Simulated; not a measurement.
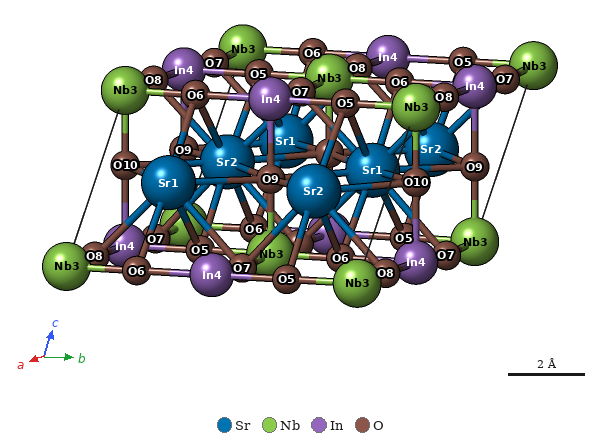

Fig. 1: The structure (ball-and-stick view of the cell 2 times as large as that of the calculation, set on its symmetry axes, seen slightly off an axis; atoms are numbered from 1 in the order of the input).

**Single-point calculation of Sr$_{2}$NbInO$_{6}$**

- system: Sr$_{2}$NbInO$_{6}$ (Cm, 10 atoms in the cell)
- method: DFT PBE, scalar-relativistic, plane waves, PAW, no spin polarisation

The structure derives from a Materials Project entry. Figures and captions count atoms from 1; the log counts them from 0 in places.

### Input file
```yaml
crystal:
  lattice:
    - [0.0, 4.139319, 4.139319]
    - [4.139319, 0.0, 4.139319]
    - [4.139319, 4.139319, 0.0]
  atoms:
    - { symbol: Sr, position: [0.75, 0.75, 0.75] }
    - { symbol: Sr, position: [0.25, 0.25, 0.25] }
    - { symbol: Nb, position: [0.0, 0.0, 0.0] }
    - { symbol: In, position: [0.5, 0.5, 0.5] }
    - { symbol: O, position: [0.241707, 0.758293, 0.758293] }
    - { symbol: O, position: [0.758293, 0.241707, 0.241707] }
    - { symbol: O, position: [0.7703722816, 0.7462137184, 0.2537862816] }
    - { symbol: O, position: [0.241707, 0.241707, 0.758293] }
    - { symbol: O, position: [0.758293, 0.241707, 0.758293] }
    - { symbol: O, position: [0.241707, 0.758293, 0.241707] }
basis:
  ecutwfc: 420
  fft_grid_basis: typed
kpoints:
  mp_grid: { grid: [6, 6, 6] }
hamiltonian:
  xc: pbe
  pseudopotentials: { kind: paw }
scf:
  occupations: { method: gaussian, width: 0.05 }
output:
  forces: true
  stress: true
  eigenvalues: true
  bader: true
  write_density: true
  volumetric_format: npy
```

Hardware: 2 threads of Arm Neoverse N1, 98 GiB of memory available, shared host.

Run as:
```bash
dft run input.yaml --threads 2 --pin off --max-ram 4096MiB --backend cpu --events-out ev --progress --plain --runs-dir out
```

### The program's output
```
Engine: dft, aarch64-unknown-linux-gnu
Pseudopotentials: kind: paw
Pseudopotential: Sr, paw, valence charge 10, recommended cutoff 420 eV (normal), Sr.paw
Pseudopotential: Nb, paw, valence charge 13, recommended cutoff 420 eV (normal), Nb.paw
Pseudopotential: In, paw, valence charge 13, recommended cutoff 420 eV (normal), In.paw
Pseudopotential: O, paw, valence charge 6, recommended cutoff 420 eV (normal), O.paw
Functional definition: PBE
  parameter kappa = 0.804
  parameter beta = 0.06672455060314922
  exchange = pbe_x(kappa = kappa, mu = beta*pi^2/3)
  correlation = pbe_c(beta = beta)
Crystal: 10 atoms, lattice volume = 141.846 Å³
Basis set: ecut = 420 eV, 2733 PW (Γ), exchange–correlation on 80×80×80 points (8 copies of the dense FFT grid, shifted against one another)
Bands: 51, of which v1, the nominal top of the filled ones, is band 41 counted from 1 (40 counted from 0)
Symmetry: 2 space group operations
Space group: Cm (ITA 8), of the structure as read, at distance tolerance 5.2e-5 Å
k-points: 68 of 216 (time reversal used)
Non-local potential: Sr, projectors of the file, l = 0: 3, l = 1: 2, l = 2: 2
Non-local potential: Nb, projectors of the file, l = 0: 3, l = 1: 2, l = 2: 2, l = 3: 1
Non-local potential: In, projectors of the file, l = 0: 2, l = 1: 2, l = 2: 2, l = 3: 2
Non-local potential: O, projectors of the file, l = 0: 2, l = 1: 2, l = 2: 1
PAW form: soft (Blöchl's): semilocal exchange-correlation on the pseudo side does not see the compensation charge
PAW one-centre angular grid: Sr, 110 points (default); XC on 64 Gauss nodes
PAW one-centre angular grid: Nb, 590 points (default); XC on 64 Gauss nodes
PAW one-centre angular grid: In, 590 points (default); XC on 64 Gauss nodes
PAW one-centre angular grid: O, 110 points (default); XC on 64 Gauss nodes
Initial density: superposition of atomic densities (neutral atoms: chi_scale 0, normalization atom), corrected by the library's trained network
Initial wavefunctions: pseudopotential atomic-orbital guess
Functional: x = pbe(κ = 0.804, μ = 0.2195149727645171), c = pbe(β = 0.06672455060314922)
SCF iter   1: F=—  HF=-20653.924175 eV  |F-HF|=—  |Δ(HF+E_count)|=         —  Δρ=1.01e-3  dr2=2.73e-3  ethr=1.77e-3  ⟨swp⟩=10.7  Hψ=17521  notcnv=0  defer=29
preconditioner: auto → Resta (q_TF=auto, 2.490 Å⁻¹)  ε∞=4.5  [insulator: Δε(μ)=3.487 eV  Ē_g=13.996 eV  σ=0.050 eV  W_gap=1.00  n_scr=26 (ndim 8)  ℏωp=26.1 eV  f_vac=0.004  D(μ)=0.00/eV (n_scr^D=0)  ε∞_Penn≈4.5]
SCF iter   2: F=—  HF=-20653.930697 eV  |F-HF|=—  |Δ(HF+E_count)|=   6.52e-3  Δρ=6.83e-4  dr2=6.33e-4  ethr=3.33e-6  ⟨swp⟩=3.1  Hψ=8220  notcnv=0  defer=64
SCF iter   3: F=—  HF=-20653.930846 eV  |F-HF|=—  |Δ(HF+E_count)|=   1.49e-4  Δρ=2.28e-4  dr2=6.28e-5  ethr=7.72e-7  ⟨swp⟩=2.0  Hψ=4377  notcnv=0  defer=17
automatic band count: iteration 3 solves 50 bands in place of 51: the levels show a gap, and the empty bands left out lie too high to hold charge; the band table lists the bands solved (type scf.n_extra_bands for more)
SCF iter   4: F=—  HF=-20653.930895 eV  |F-HF|=—  |Δ(HF+E_count)|=   4.99e-5  Δρ=7.17e-5  dr2=4.55e-6  ethr=7.66e-8  ⟨swp⟩=2.1  Hψ=4328  notcnv=0  defer=17
SCF iter   5: F=—  HF=-20653.930898 eV  |F-HF|=—  |Δ(HF+E_count)|=   2.81e-6  Δρ=1.00e-5  dr2=1.89e-7  ethr=5.55e-9  ⟨swp⟩=2.0  Hψ=4499  notcnv=0  defer=17
SCF iter   6: F=-20653.930898 eV  HF=-20653.930898 eV  |F-HF|=1.85e-9  |Δ(HF+E_count)|=   8.32e-8  Δρ=2.79e-6  dr2=1.67e-8  ethr=1.22e-10  ⟨swp⟩=11.4  Hψ=16152  notcnv=0
SCF 1 converged in 6 iterations: F = -20653.930898 eV  dr2 = 1.67e-8
  greatest PAW one-centre occupation: 0.999 electrons in one spin orbital (limit 2), on the Nb atom at site 2 (counted from 0), in its partial waves of l = 0
```

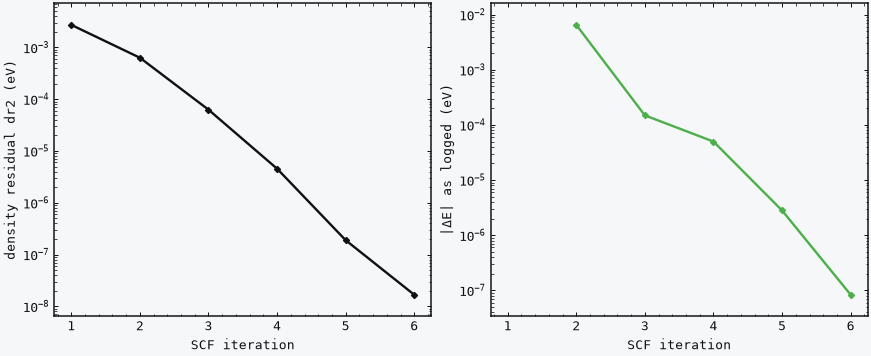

Fig. 2: Convergence of the self-consistent field: density residual dr2 and size of the energy change against the SCF iteration. The residual falls at every step.

```
SCF converged after 6 iterations
Free energy (F): -20653.930898 eV
Harris-Foulkes:  -20653.930898 eV  (|F-HF|=1.85e-9)
Internal energy: -20653.930898 eV  (E = F + TS)
E sigma→0 (E₀):  -20653.930898 eV
Fermi energy:    10.526485 eV
--- Per-component energies (eV) ---
  E_band       = -284.280203
  E_kinetic    = 2178.288396
  E_local      = -5276.284280  (includes V_loc(G=0)·N_el)
  E_nonlocal   = 1176.448528
  E_hartree    = 1776.698176
  E_xc         = -1181.147950
  E_vxc        = -1202.825584  (∫ρ·V_xc dr)
  E_paw        = -13570.098032  (= ΣΔE_a)
  E_vpaw       = -713.312468  (= ΣTr[D̂ρ^β])
  E_aug_tail   = 0.014596  (compensation charges beyond the density's cutoff)
  E_ewald      = -5757.850332
  E_smearing   = -0.000000  (= −TS)
  E_closure    = 0.000000  (closes the sum)
  Σ components = -20653.930898   (vs F -20653.930898, Δ=0.00e0)
--- Forces (eV/Å), atoms counted from 1 ---
  atom   1  Sr    -0.09757524    -0.05517605    -0.00072038
  atom   2  Sr     0.09757524    -0.05517605    -0.00072038
  atom   3  Nb     0.00000000     0.06818779    -0.00065600
  atom   4  In     0.00000000    -0.02118175     0.02039545
  atom   5  O      0.45496863    -0.04298537    -0.00327441
  atom   6  O     -0.45496863    -0.04298537    -0.00327441
  atom   7  O      0.00000000    -0.26606950     0.44737732
  atom   8  O      0.00000000     0.03976126    -0.46056051
  atom   9  O      0.00000000     0.64057173    -0.22611825
  atom  10  O      0.00000000    -0.26498124     0.22754598
  max |Σ_I F_I| component: 3.45e-5 eV/Å
--- Stress (GPa, compression-positive) ---
       -2.205733       0.000000       0.000000
        0.000000      -2.172897       0.421429
        0.000000       0.421429      -2.239325
  P = ⅓ Tr σ = -2.2060 GPa (-22.060 kbar)
--- Band table (eV; the first three rows and the last of 68) ---
  k-point 0: bands = ["-45.8826", "-24.6102", "-24.5849", "-22.0403", "-22.0401", "-22.0379", "-8.2884", "-7.7667", "-7.7598", "-7.1032", "-7.0930", "-7.0882", "-6.7009", "-6.7003", "-6.6871", "-6.5582", "-6.5573", "-6.5530", "-3.3081", "-3.3039", "-3.3004", "-3.0708", "-3.0694", "3.0856", "5.4577", "5.4593", "5.4818", "5.8209", "5.8342", "5.8464", "5.9907", "6.0100", "7.7603", "7.7721", "7.7788", "8.1064", "8.1108", "8.1270", "8.7598", "8.7649", "8.7695", "12.2840", "12.3091", "12.3459", "12.9283", "13.8804", "13.8910", "14.7396", "14.7690", "14.7890"]
  k-point 1: bands = ["-45.8826", "-24.6086", "-24.5865", "-22.0403", "-22.0401", "-22.0379", "-8.2746", "-7.7558", "-7.7430", "-7.3304", "-7.2027", "-7.1763", "-6.6448", "-6.6239", "-6.5460", "-6.5402", "-6.5095", "-6.4890", "-3.3116", "-3.3055", "-3.3014", "-3.0248", "-3.0227", "3.2692", "5.1747", "5.2158", "5.3095", "5.5137", "5.5212", "5.7578", "6.5891", "6.6356", "7.5742", "7.6067", "7.7395", "7.8349", "8.1808", "8.1871", "8.6063", "8.6159", "8.6946", "12.3478", "12.3694", "12.4184", "13.3638", "14.1585", "14.1645", "14.9280", "14.9884", "15.0171"]
  k-point 2: bands = ["-45.8826", "-24.6040", "-24.5911", "-22.0404", "-22.0399", "-22.0378", "-8.2057", "-7.7211", "-7.6961", "-7.6705", "-7.3679", "-7.3381", "-6.5598", "-6.5391", "-6.5196", "-6.5057", "-6.3575", "-6.3120", "-3.3196", "-3.3079", "-3.3033", "-2.9310", "-2.9280", "3.7366", "4.6702", "4.7027", "4.9109", "5.5809", "5.5896", "5.6987", "6.9683", "7.0203", "7.0535", "7.3197", "7.3699", "7.9909", "8.2452", "8.2633", "8.3938", "8.4057", "8.5131", "12.3715", "12.4824", "12.5338", "14.2467", "14.8439", "14.8664", "15.2149", "15.4012", "15.4603"]
  k-point 67: bands = ["-45.8826", "-24.6023", "-24.5927", "-22.0407", "-22.0405", "-22.0363", "-8.4752", "-7.9203", "-7.7453", "-7.5327", "-7.5300", "-7.1155", "-6.5387", "-6.5344", "-6.5097", "-6.1854", "-6.1752", "-6.1701", "-3.3263", "-3.3109", "-3.3104", "-3.1008", "-3.0707", "2.8468", "4.9037", "5.8285", "5.8596", "5.9282", "5.9349", "5.9867", "6.2655", "6.6119", "6.8474", "7.1181", "7.2750", "7.3168", "7.7451", "7.7628", "7.8718", "7.8721", "8.6987", "12.2898", "12.9723", "13.0661", "13.0718", "15.2312", "15.3896", "15.8078", "16.0634", "16.2194"]
--- Bader charges: 10 sites ---
  site symbol  charge [e]  shift [e]
     0     Sr      1.6229     0.0000
     1     Sr      1.6229     0.0000
     2     Nb      2.7280     0.0029
     3     In      1.8920     0.0024
     4      O     -1.3111     0.0009
     5      O     -1.3111     0.0009
     6      O     -1.3113     0.0009
     7      O     -1.3109     0.0009
     8      O     -1.3103     0.0009
     9      O     -1.3111     0.0009
  estimated error of the sums over rays = 6.7e-4 e
```

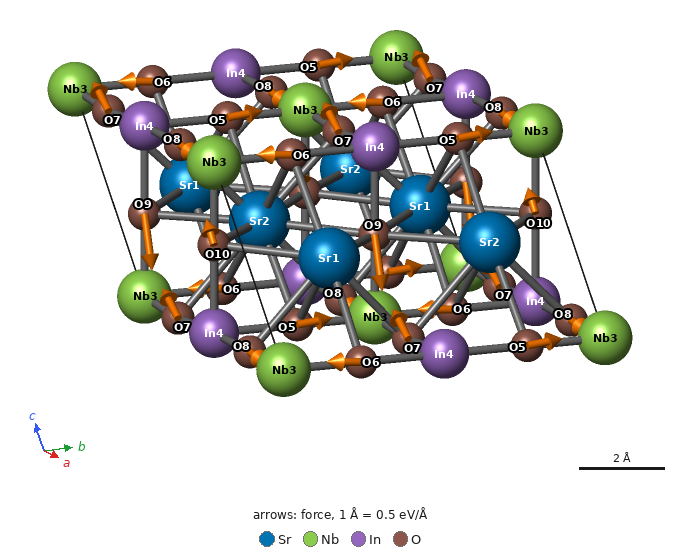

Fig. 3: Forces on the atoms as orange arrows (ball-and-stick view of the cell 2 times as large as that of the calculation, set on its symmetry axes, seen slightly off an axis; atoms are numbered from 1 in the order of the input); the smallest are left out. The largest act on O9 (0.68 eV/Å); O7 (0.52 eV/Å); O5, O6, O8 (0.46 eV/Å); O10 (0.35 eV/Å). The geometry is not a stationary point of this energy.

### Key numbers

```json
{"quantity": "outcome", "value": "converged"}
{"quantity": "space group (tolerance 0.01 Å)", "value": "Cm (8)"}
{"quantity": "electrons treated", "value": "82"}
{"quantity": "free energy", "value": "−20653.9309 eV"}
{"quantity": "Fermi energy", "value": "10.526 eV"}
{"quantity": "gap on the k-point mesh", "value": "3.51 eV"}
{"quantity": "pressure", "value": "−2.21 GPa"}
{"quantity": "largest force (length of the vector)", "value": "0.679 eV/Å"}
{"quantity": "wall time", "value": "1.7 min (CPU time 3.3 min)"}
{"quantity": "peak memory", "value": "0.62 GiB"}
```
